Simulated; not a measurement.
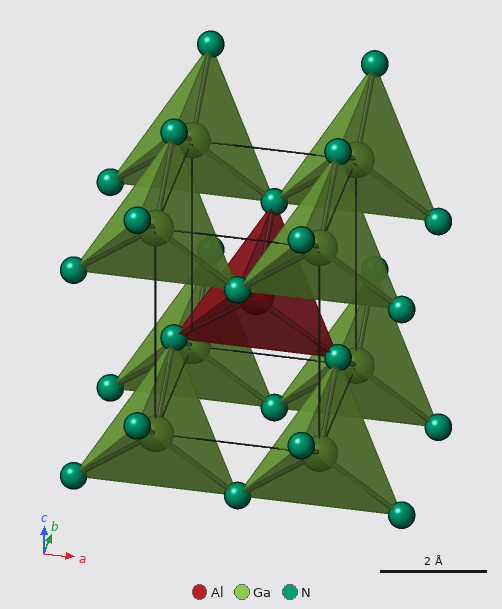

A polyhedral rendering, viewed from a general direction. One conventional unit cell is framed, with atoms on its boundary repeated. Some atoms of the next cells are drawn as well.

AlGaN₂, space group P-4m2 (No. 115), a = 3.17 Å, b = 3.17 Å, c = 4.60 Å, α = 90.00°, β = 90.00°, γ = 90.00°.

Results below were computed with DFT PBE, scalar-relativistic, plane waves, PAW; the settings were wavefunction cutoff 420 eV, the zone sampled with 10×10×6 points, Gaussian smearing of 0.02 eV, no spin polarisation.

Is it conducting or gapped at this level?

Answer. A semiconductor at this level, with a gap of 2.37 eV on the k-mesh (the true edges may lie between mesh points, so the gap can be somewhat smaller).

What is the pressure at this volume?

Answer. The computed pressure is -5.7 GPa (stretched: it would shrink). The stress isn't hydrostatic: its largest component is 8.2 GPa.

Source of the structure: a structure listed in the Materials Project. The cell was then strained or its atoms displaced on purpose. The program was used for an electronic-structure calculation on it.

At this level of theory the cell isn't at rest (stretched, at -6 GPa and forces up to 0.9 eV/Å), so its distances can differ from those at equilibrium, the more so the softer the solid.

Run time: the PBE single point behind this (4 atoms in its input) took 13 s on one thread (processor not recorded). Launch command: `dft run input.yaml --threads 1 --pin off --max-ram 1331MiB --backend cpu --events-out ev --progress --plain --runs-dir out`. The program was a development build.
